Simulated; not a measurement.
# The antisite Se_Cd in CdSe (P6_3mc) at charge −2

One charge state (−2) of a antisite in CdSe (P6_3mc), run in a cell of 72 host atoms with 1 Cd taken out and 1 Se put in.

Program: an electronic-structure code. Level of theory: plane-wave PAW DFT, r2SCAN and PBEsol; relaxation and single points of a defect supercell at fixed charge in a uniform background. Results are calculated unless marked as measured.

## Step 1: The structure

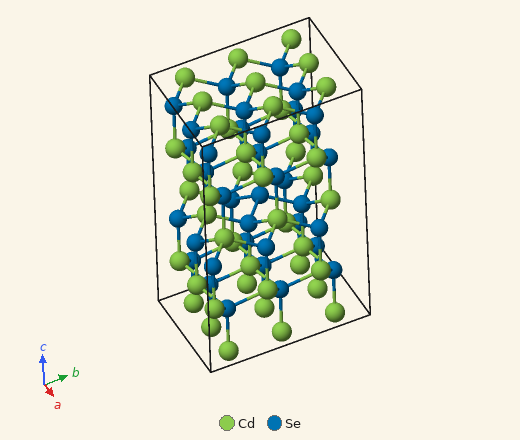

The starting structure, seen slightly off an axis (cadmium green, selenium blue). Some periodic images of atoms are drawn too.

The cell holds 72 atoms: 35 Cd and 37 Se. Its edges and angles: a = 13.023 Å, b = 13.023 Å, c = 14.159 Å, α = 90.0°, β = 90.0°, γ = 120.0°. It derives from CdSe (space group P6_3mc). Nearest the centre at fractional (0.444, 0.556, 0.500): Se37 at 0.00 Å, Se12 at 2.66 Å, Se44 at 2.66 Å, Se36 at 2.66 Å, Se39 at 2.66 Å, Cd14 at 4.34 Å, Cd46 at 4.34 Å, Cd10 at 4.34 Å. The cell carries charge −2.

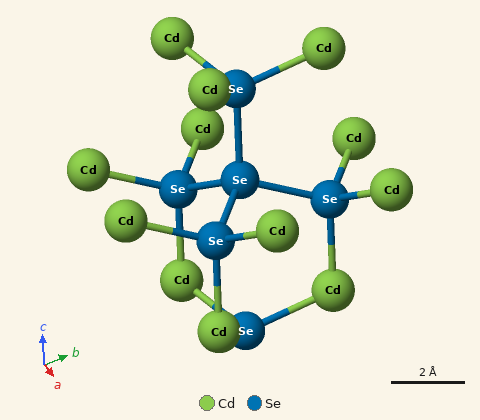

The atoms within 5 Å of the centre.

Coordinates:

```xyz
72
Lattice="13.0227 0.0000 0.0000 -6.5113 11.2780 0.0000 0.0000 0.0000 14.1593" Properties=species:S:1:pos:R:3 pbc="T T T"
Cd    0.0000    2.5062    0.0004
Cd    2.1704    1.2531    3.5402
Se    0.0000    2.5062    2.6615
Se    2.1704    1.2531    6.2014
Cd    0.0000    2.5062    7.0801
Cd    2.1704    1.2531   10.6199
Se    0.0000    2.5062    9.7412
Se    2.1704    1.2531   13.2810
Cd   -2.1704    6.2655    0.0004
Cd    0.0000    5.0124    3.5402
Se   -2.1704    6.2655    2.6615
Se    0.0000    5.0124    6.2014
Cd   -2.1704    6.2655    7.0801
Cd    0.0000    5.0124   10.6199
Se   -2.1704    6.2655    9.7412
Se    0.0000    5.0124   13.2810
Cd   -4.3409   10.0249    0.0004
Cd   -2.1704    8.7718    3.5402
Se   -4.3409   10.0249    2.6615
Se   -2.1704    8.7718    6.2014
Cd   -4.3409   10.0249    7.0801
Cd   -2.1704    8.7718   10.6199
Se   -4.3409   10.0249    9.7412
Se   -2.1704    8.7718   13.2810
Cd    4.3409    2.5062    0.0004
Cd    6.5113    1.2531    3.5402
Se    4.3409    2.5062    2.6615
Se    6.5113    1.2531    6.2014
Cd    4.3409    2.5062    7.0801
Cd    6.5113    1.2531   10.6199
Se    4.3409    2.5062    9.7412
Se    6.5113    1.2531   13.2810
Cd    2.1704    6.2655    0.0004
Cd    4.3409    5.0124    3.5402
Se    2.1704    6.2655    2.6615
Se    4.3409    5.0124    6.2014
Se    2.1704    6.2655    7.0801
Cd    4.3409    5.0124   10.6199
Se    2.1704    6.2655    9.7412
Se    4.3409    5.0124   13.2810
Cd    0.0000   10.0249    0.0004
Cd    2.1704    8.7718    3.5402
Se    0.0000   10.0249    2.6615
Se    2.1704    8.7718    6.2014
Cd    0.0000   10.0249    7.0801
Cd    2.1704    8.7718   10.6199
Se    0.0000   10.0249    9.7412
Se    2.1704    8.7718   13.2810
Cd    8.6818    2.5062    0.0004
Cd   10.8522    1.2531    3.5402
Se    8.6818    2.5062    2.6615
Se   10.8522    1.2531    6.2014
Cd    8.6818    2.5062    7.0801
Cd   10.8522    1.2531   10.6199
Se    8.6818    2.5062    9.7412
Se   10.8522    1.2531   13.2810
Cd    6.5113    6.2655    0.0004
Cd    8.6818    5.0124    3.5402
Se    6.5113    6.2655    2.6615
Se    8.6818    5.0124    6.2014
Cd    6.5113    6.2655    7.0801
Cd    8.6818    5.0124   10.6199
Se    6.5113    6.2655    9.7412
Se    8.6818    5.0124   13.2810
Cd    4.3409   10.0249    0.0004
Cd    6.5113    8.7718    3.5402
Se    4.3409   10.0249    2.6615
Se    6.5113    8.7718    6.2014
Cd    4.3409   10.0249    7.0801
Cd    6.5113    8.7718   10.6199
Se    4.3409   10.0249    9.7412
Se    6.5113    8.7718   13.2810
```

Known beforehand: the electronic dielectric constant, (8.02, 8.02, 8.09), and the static one, (11.43, 11.43, 12.09), computed on the host (DFPT, PBEsol, on the r2SCAN cell), and a cell off the functional's own equilibrium shifts the ionic part.

The cell's shortest repeat is 13.0 Å.

## Step 2: Relaxing the atoms, r2SCAN

Each atom starts 0.05 Å or so off its site in a random direction: a symmetric start keeps its symmetry, and would miss off-centre moves and Jahn–Teller distortions. Forces are taken at one point at (¼, ¼, ¼). The cell holds 2 electrons more than the neutral one, with a uniform background that keeps it neutral on the whole.

Contents of qm2.relax/input.yaml:

```yaml
crystal:
  lattice:
    - [4.34089839, 0.0, 0.0]
    - [-2.17044919, 3.75932828, 0.0]
    - [0.0, 0.0, 7.07966347]
  atoms:
    - { symbol: Cd, position: [0.33333333, 0.66666667, 5.722e-05] }
    - { symbol: Cd, position: [0.66666667, 0.33333333, 0.50005722] }
    - { symbol: Se, position: [0.33333333, 0.66666667, 0.37594278] }
    - { symbol: Se, position: [0.66666667, 0.33333333, 0.87594278] }
  supercell: [3, 3, 2]
  defects: [{ substitution: { at: 36, symbol: Se } }]
total_charge: -2
basis:
  ecutwfc: 500
  xc_grid: 2
hamiltonian:
  xc: r2scan
  pseudopotentials: { kind: paw, paw: { folder: soft_1 } }
kpoints:
  mp_grid: { grid: [1, 1, 1], shift: [0.25, 0.25, 0.25] }
scf:
  occupations: { method: fixed }
  max_iter: 100
output:
  forces: true
  charged_corrections:
    epsilon: [8.02, 8.02, 8.09]
    static_epsilon: [11.43, 11.43, 12.09]
relax:
  f_tol: 0.02
  max_steps: 80
  random_displacement: { amplitude: 0.05, seed: 1964 }
checkpoint:
  write: "../qm2.relax.run"
  compress: false
  write_wavefunctions: true
  write_every: 100000
```

Run with:

```bash
$ dft run input.yaml --threads 32 --pin off --max-ram 56524MiB --backend cuda --events-out ev --progress --plain --runs-dir out --max-vram 78GiB
```

Numbers of over 12 decimals in the logs are rounded to 6 here.

What it wrote:

```text
[... repeated set-up lines and file paths are left out, and long positions are rounded to six places ...]
Engine: dft, aarch64-unknown-linux-gnu
Pseudopotentials: kind: paw
Pseudopotential: Cd, paw, valence charge 20, recommended cutoff 500 eV (meta_gga), soft_1/Cd.paw
Pseudopotential: Se, paw, valence charge 16, recommended cutoff 500 eV (meta_gga), soft_1/Se.paw
Functional definition: r2SCAN
  parameter k0 = 0.174
  parameter k1 = 0.065
  parameter a1 = 4.9479
  exchange = r2scan_x(k0 = k0, k1 = k1, a1 = a1)
  correlation = r2scan_c
[...]
Crystal: 72 atoms, lattice volume = 2079.577 Å³
Basis set: ecut = 500 eV, 52785 PW (Γ), exchange–correlation on 192×192×216 points (8 copies of the dense FFT grid, shifted against one another)
Bands: 777, of which v1, the nominal top of the filled ones, is band 647 counted from 1 (646 counted from 0)
Symmetry: 1 space group operations
k-points: 1
Non-local potential: Cd, projectors of the file, l = 0: 3, l = 1: 2, l = 2: 2, l = 3: 1
Non-local potential: Se, projectors of the file, l = 0: 2, l = 1: 2, l = 2: 3, l = 3: 1
PAW form: soft (Blöchl's): semilocal exchange-correlation on the pseudo side does not see the compensation charge
PAW frozen core: Cd, regenerated for the run's functional (the file was generated under x = pbe(κ = 0.804, μ = 0.219515), c = pbe(β = 0.066725))
PAW frozen core: Se, regenerated for the run's functional (the file was generated under x = pbe(κ = 0.804, μ = 0.219515), c = pbe(β = 0.066725))
PAW one-centre angular grid: Cd, 590 points (default); XC on 160 Gauss nodes
PAW one-centre angular grid: Se, 590 points (default); XC on 160 Gauss nodes
Initial density: superposition of atomic densities (chi_scale 0.1, normalization cell, long waves kept (reshape's long-wave potential 0.48 eV rms))
Initial wavefunctions: pseudopotential atomic-orbital guess
[...]
Functional: x = r2scan, c = r2scan; τ floored in thin density (d = 2e-4 eV/Å³)
SCF iter   1: F=—  HF=-492134.856061 eV  |F-HF|=—  |Δ(HF+E_count)|=         —  Δρ=5.21e-2  dr2=1.08e2  dr2_τ=2.65e-1  ethr=3.10e-3  ⟨swp⟩=5.0  Hψ=2127  notcnv=0  defer=126
preconditioner: auto → Resta (q_TF=auto, 2.521 Å⁻¹)  ε∞=3.5  [insulator: Δε(μ)=0.167 eV  Ē_g=13.050 eV  n_scr=562 (ndim 8)  ℏωp=20.7 eV  f_vac=0.172  ε∞_Penn≈3.5]
SCF iter   2: F=—  HF=-492116.497008 eV  |F-HF|=—  |Δ(HF+E_count)|=    1.84e1  Δρ=2.41e-2  dr2=1.93e1  dr2_τ=8.18e-1  ethr=3.10e-3  ⟨swp⟩=4.0  Hψ=1379  notcnv=0  defer=128
[...]
SCF iter  21: F=-492113.349057 eV  HF=-492113.349060 eV  |F-HF|=2.94e-6  |Δ(HF+E_count)|=   2.25e-7  Δρ=1.10e-5  dr2=4.51e-6  dr2_τ=6.34e-8  ethr=7.73e-10  ⟨swp⟩=2.0  Hψ=2080  notcnv=0
SCF 1 converged in 21 iterations: F = -492113.349057 eV  dr2 = 4.51e-6
  greatest PAW one-centre occupation: 1.002 electrons in one spin orbital (limit 2), on the Cd atom at site 37 (counted from 0), in its partial waves of l = 0
relax step   1: F+E_penalty+E_count = -492113.34905673 eV  Δ(F+E_penalty+E_count) = +0.000e0 eV  max|allowed force component| = 1.294e0 eV/Å  Δτ_max = 0.0000 Å  (21 SCF iters, dr2 threshold 1.00e-5 eV, accepted)
[... the SCF cycles and remarks between the steps are left out from here to the last step ...]
relax step   2: F+E_penalty+E_count = -492114.60017319 eV  Δ(F+E_penalty+E_count) = -1.251e0 eV  max|allowed force component| = 2.493e0 eV/Å  Δτ_max = 0.1949 Å  (8 SCF iters, dr2 threshold 1.00e-4 eV, accepted)
relax step   3: F+E_penalty+E_count = -492115.15923039 eV  Δ(F+E_penalty+E_count) = -5.591e-1 eV  max|allowed force component| = 2.081e0 eV/Å  Δτ_max = 0.1952 Å  (7 SCF iters, dr2 threshold 1.00e-4 eV, accepted)
relax step   4: F+E_penalty+E_count = -492115.59282206 eV  Δ(F+E_penalty+E_count) = -4.336e-1 eV  max|allowed force component| = 1.272e0 eV/Å  Δτ_max = 0.1943 Å  (7 SCF iters, dr2 threshold 1.00e-4 eV, accepted)
relax step   6: F+E_penalty+E_count = -492116.31037114 eV  Δ(F+E_penalty+E_count) = -3.417e-1 eV  max|allowed force component| = 9.613e-1 eV/Å  Δτ_max = 0.1947 Å  (6 SCF iters, dr2 threshold 1.00e-4 eV, accepted)
relax step   9: F+E_penalty+E_count = -492117.10693117 eV  Δ(F+E_penalty+E_count) = -2.042e-1 eV  max|allowed force component| = 2.301e-1 eV/Å  Δτ_max = 0.2000 Å  (6 SCF iters, dr2 threshold 1.00e-4 eV, accepted)
relax step  12: F+E_penalty+E_count = -492117.18655356 eV  Δ(F+E_penalty+E_count) = -1.420e-2 eV  max|allowed force component| = 1.545e-1 eV/Å  Δτ_max = 0.1171 Å  (7 SCF iters, dr2 threshold 6.26e-6 eV, accepted)
relax step  15: F+E_penalty+E_count = -492117.23571106 eV  Δ(F+E_penalty+E_count) = -4.493e-3 eV  max|allowed force component| = 6.773e-2 eV/Å  Δτ_max = 0.0488 Å  (6 SCF iters, dr2 threshold 6.53e-6 eV, accepted)
[...]
SCF 17 converged in 8 iterations: F = -492117.238991 eV  dr2 = 1.41e-8
[...]
relax step  18: F+E_penalty+E_count = -492117.23951698 eV  Δ(F+E_penalty+E_count) = -5.256e-4 eV  max|allowed force component| = 8.981e-3 eV/Å  Δτ_max = 0.0143 Å  (7 SCF iters, accepted)
[...]
- { symbol: Se, position: [0.218660, 0.440515, 0.937080] }
    - { symbol: Cd, position: [0.110160, 0.887524, 0.003986] }
    - { symbol: Cd, position: [0.222879, 0.772769, 0.251200] }
    - { symbol: Se, position: [0.108972, 0.884233, 0.191562] }
    - { symbol: Se, position: [0.219146, 0.772190, 0.439276] }
    - { symbol: Cd, position: [0.109170, 0.887354, 0.497108] }
    - { symbol: Cd, position: [0.220127, 0.774529, 0.747201] }
    - { symbol: Se, position: [0.112970, 0.889899, 0.686639] }
    - { symbol: Se, position: [0.215045, 0.772263, 0.935998] }
    - { symbol: Cd, position: [0.442412, 0.221161, 0.004060] }
    - { symbol: Cd, position: [0.548912, 0.097512, 0.258052] }
    - { symbol: Se, position: [0.443303, 0.215439, 0.191385] }
    - { symbol: Se, position: [0.546932, 0.108918, 0.445277] }
    - { symbol: Cd, position: [0.449280, 0.236234, 0.496383] }
    - { symbol: Cd, position: [0.557559, 0.116690, 0.749086] }
    - { symbol: Se, position: [0.444974, 0.224795, 0.687627] }
    - { symbol: Se, position: [0.556821, 0.114686, 0.937675] }
    - { symbol: Cd, position: [0.441964, 0.552267, -0.005212] }
    - { symbol: Cd, position: [0.554768, 0.435969, 0.261304] }
    - { symbol: Se, position: [0.433396, 0.533492, 0.182043] }
    - { symbol: Se, position: [0.545718, 0.454731, 0.442838] }
    - { symbol: Se, position: [0.530828, 0.718363, 0.512112] }
    - { symbol: Cd, position: [0.555824, 0.447749, 0.748981] }
    - { symbol: Se, position: [0.446848, 0.554507, 0.684353] }
    - { symbol: Se, position: [0.555721, 0.441450, 0.938279] }
    - { symbol: Cd, position: [0.439746, 0.889630, -0.010834] }
    - { symbol: Cd, position: [0.543740, 0.757261, 0.219509] }
    - { symbol: Se, position: [0.437248, 0.885176, 0.175694] }
    - { symbol: Se, position: [0.590096, 0.862861, 0.381009] }
    - { symbol: Cd, position: [0.438943, 0.877272, 0.507258] }
    - { symbol: Cd, position: [0.554784, 0.772214, 0.745519] }
    - { symbol: Se, position: [0.445075, 0.892454, 0.696194] }
    - { symbol: Se, position: [0.553818, 0.776479, 0.937457] }
    - { symbol: Cd, position: [0.775490, 0.219231, 0.006816] }
    - { symbol: Cd, position: [0.879801, 0.093990, 0.259000] }
    - { symbol: Se, position: [0.773054, 0.211959, 0.194513] }
    - { symbol: Se, position: [0.889312, 0.102399, 0.446717] }
    - { symbol: Cd, position: [0.773025, 0.213627, 0.495616] }
    - { symbol: Cd, position: [0.896093, 0.118318, 0.751552] }
    - { symbol: Se, position: [0.778701, 0.221555, 0.686505] }
    - { symbol: Se, position: [0.890416, 0.114136, 0.939818] }
    - { symbol: Cd, position: [0.775955, 0.551492, 0.003015] }
    - { symbol: Cd, position: [0.886693, 0.436700, 0.253101] }
    - { symbol: Se, position: [0.775168, 0.548257, 0.190497] }
    - { symbol: Se, position: [0.886818, 0.439539, 0.440376] }
    - { symbol: Cd, position: [0.764889, 0.544874, 0.494858] }
    - { symbol: Cd, position: [0.889689, 0.442836, 0.749531] }
    - { symbol: Se, position: [0.778596, 0.553034, 0.686246] }
    - { symbol: Se, position: [0.886680, 0.439858, 0.939408] }
    - { symbol: Cd, position: [0.779972, 0.888412, -0.009732] }
    - { symbol: Cd, position: [0.884424, 0.771982, 0.251127] }
    - { symbol: Se, position: [0.778184, 0.881738, 0.177263] }
    - { symbol: Se, position: [0.885159, 0.773045, 0.439325] }
    - { symbol: Cd, position: [0.766867, 0.872970, 0.513421] }
    - { symbol: Cd, position: [0.891997, 0.773394, 0.749534] }
    - { symbol: Se, position: [0.785571, 0.893265, 0.702300] }
    - { symbol: Se, position: [0.889854, 0.772234, 0.938118] }
```

Run time: 27 s. Hardware: 1 × NVIDIA GB200 with 32 threads of Arm Neoverse V2, shared host; peak memory 3.8 GiB.

Step by step:

| step | energy less that of the first step (eV) | largest force component (eV/Å) |
| --- | --- | --- |
| 1 | 0.0000 | 1.2939 |
| 2 | -1.2511 | 2.4926 |
| 3 | -1.8102 | 2.0809 |
| 4 | -2.2438 | 1.2721 |
| 5 | -2.6196 | 0.8882 |
| 6 | -2.9613 | 0.9613 |
| 7 | -3.2769 | 0.8806 |
| 8 | -3.5537 | 0.6991 |
| 9 | -3.7579 | 0.2301 |
| 10 | -3.7907 | 0.1442 |
| 11 | -3.8233 | 0.1262 |
| 12 | -3.8375 | 0.1545 |
| 13 | -3.8722 | 0.1055 |
| 14 | -3.8822 | 0.1183 |
| 15 | -3.8867 | 0.0677 |
| 16 | -3.8898 | 0.0305 |
| 17 | -3.8899 | 0.0250 |
| 18 | -3.8905 | 0.0090 |

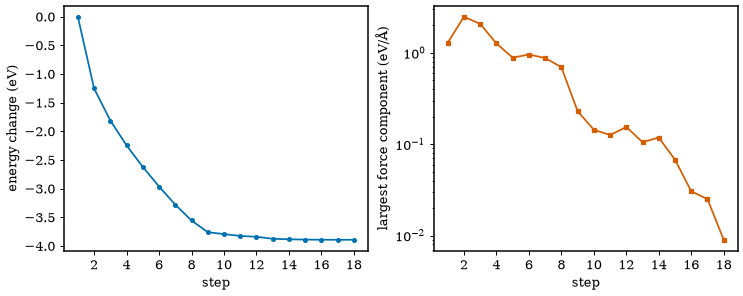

Energy and largest force along the relaxation.

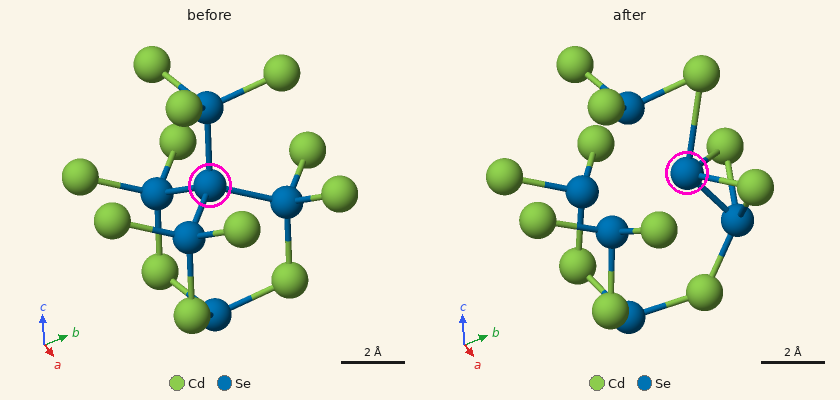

Before and after: the atoms that start within 5 Å of the centre. Se37, which moves most, is ringed if it is among them.

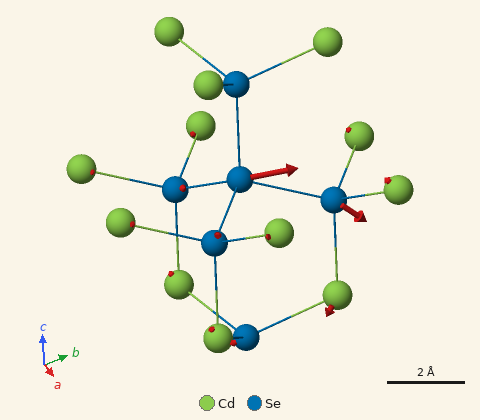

Displacements in the relaxation from the typed sites near the centre, scaled, the mean shift taken out; the longest in the cell stands for 1.84 Å.

The atoms that moved most (Å, from the sites as typed, ahead of the random displacement, the mean shift of all atoms taken out):

| atom | dx | dy | dz | length |
| --- | --- | --- | --- | --- |
| Se37 | 0.063 | 1.834 | 0.171 | 1.843 |
| Se44 | -0.106 | 0.957 | -0.806 | 1.256 |
| Cd42 | -0.022 | -0.234 | -0.432 | 0.492 |
| Cd69 | -0.040 | -0.182 | 0.190 | 0.266 |
| Se35 | -0.002 | -0.251 | -0.084 | 0.265 |
| Se36 | -0.197 | 0.113 | 0.069 | 0.238 |
| Cd50 | -0.009 | -0.196 | 0.127 | 0.234 |
| Se12 | 0.190 | 0.090 | 0.078 | 0.225 |

The largest force component ends at 0.0090 eV/Å, within the tolerance of 0.02 eV/Å. The energy fell by 3.89 eV, counted from the randomly displaced start.

Neighbours of Se37 at the end:

| atom | distance (Å) |
| --- | --- |
| Se44 | 2.476 |
| Cd69 | 2.704 |
| Cd45 | 2.863 |
| Se39 | 3.060 |
| Cd46 | 3.360 |
| Se36 | 3.668 |
| Se12 | 3.755 |
| Se47 | 3.964 |
| Se71 | 3.986 |

Among the bonds that opened: Se12–Se37 2.66 to 3.75 Å; Se36–Se37 2.66 to 3.67 Å.

## Step 3: Single point on the relaxed structure

The relaxed structure is kept and the sampling changed to a 2×2×2 shifted mesh. This run also reports how far each state near the gap is spread.

The sampling is now a 2×2×2 shifted mesh.

Contents of qm2.point/input.yaml:

```yaml
crystal:
  checkpoint: "../qm2.relax.run"
  host: checkpoint
total_charge: -2
basis:
  ecutwfc: 500
  xc_grid: 2
hamiltonian:
  xc: r2scan
  pseudopotentials: { kind: paw, paw: { folder: soft_1 } }
kpoints:
  mp_grid: { grid: [2, 2, 2], shift: [0.5, 0.5, 0.5] }
scf:
  occupations: { method: fermi_dirac, width: 0.01 }
  max_iter: 100
output:
  forces: true
  eigenvalues: true
  charged_corrections:
    epsilon: [8.02, 8.02, 8.09]
    static_epsilon: [11.43, 11.43, 12.09]
    defect_position: [0.444444, 0.555556, 0.500029]
  eigenstates: { localisation: true }
  populations: true
  band_densities: [{ bands: [v1, v1] }, { bands: [c1, c1] }]
  write_density: true
  write_potential: true
  volumetric_format: npy
checkpoint:
  read: "../qm2.relax.run"
  write: "../qm2.point.run"
  compress: false
  write_wavefunctions: false
  write_every: 100000
```

What it wrote:

```text
crystal.checkpoint: the structure is that of <dir>, a `relax` run, at its step 18: its result, under r2scan at a charge of -2 e; 72 atoms read, 0 with a starting moment; crystal.structure_sha256 for t [...]
[...]
Crystal: 72 atoms, lattice volume = 2079.577 Å³
Basis set: ecut = 500 eV, 52785 PW (Γ), exchange–correlation on 192×192×216 points (8 copies of the dense FFT grid, shifted against one another)
Bands: 777, of which v1, the nominal top of the filled ones, is band 647 counted from 1 (646 counted from 0)
[...]
SCF iter   2: F=—  HF=-492116.330994 eV  |F-HF|=—  |Δ(HF+E_count)|=   4.34e-3  Δρ=4.08e-4  dr2=3.62e-3  dr2_τ=4.83e-5  ethr=9.99e-7  ⟨swp⟩=2.0  Hψ=3511  notcnv=0
[...]
SCF iter   6: F=—  HF=-492116.349813 eV  |F-HF|=—  |Δ(HF+E_count)|=   1.28e-6  Δρ=3.86e-6  dr2=7.32e-7  dr2_τ=2.08e-8  ethr=2.36e-10  ⟨swp⟩=3.0  Hψ=5090  notcnv=0
SCF iter   7: F=-492116.349813 eV  HF=-492116.349813 eV  |F-HF|=9.78e-9  |Δ(HF+E_count)|=   1.14e-7  Δρ=1.36e-6  dr2=4.70e-8  dr2_τ=1.28e-9  ethr=7.73e-12  ⟨swp⟩=7.2  Hψ=19359  notcnv=0
SCF 1 converged in 7 iterations: F = -492116.349813 eV  dr2 = 4.70e-8
[...]
SCF converged after 7 iterations
[...]
--- Löwdin populations: 72 sites ---
[...]
spilling = 0.005012 (of n_electrons = 1294.000000)
--- Band densities, each state counted as filled ---
[...]
```

Elapsed: 12 s, on 1 × NVIDIA GB200 with 32 threads; peak memory 5.9 GiB; 2.4 min of CPU time.

Reading the cycles: dr2 is the Hartree energy of the density residual (eV), the measure of convergence; HF is the Harris–Foulkes estimate of the energy, which meets the free energy F at convergence.

Under r2SCAN at a 2×2×2 shifted mesh the largest force component on this structure is 0.06 eV/Å.

(Part 1 of 2 ends here.)

[Logs are printed without paths, hosts, clocks, repeated set-up lines and the standing remarks that a program may print on its own settings, such as how far it seeks lower states.]

[Hosts, paths, dates, database ids (printed as entryN), source tags and the programs' standing remarks are cut or masked in the printed files.]

[A defect's name tells the site on which it was built; relaxed atoms can leave that site.]

[For some hosts the program warned that the k-mesh of the response run may be too coarse for force constants and the static dielectric constant; such warnings are not shown here.]
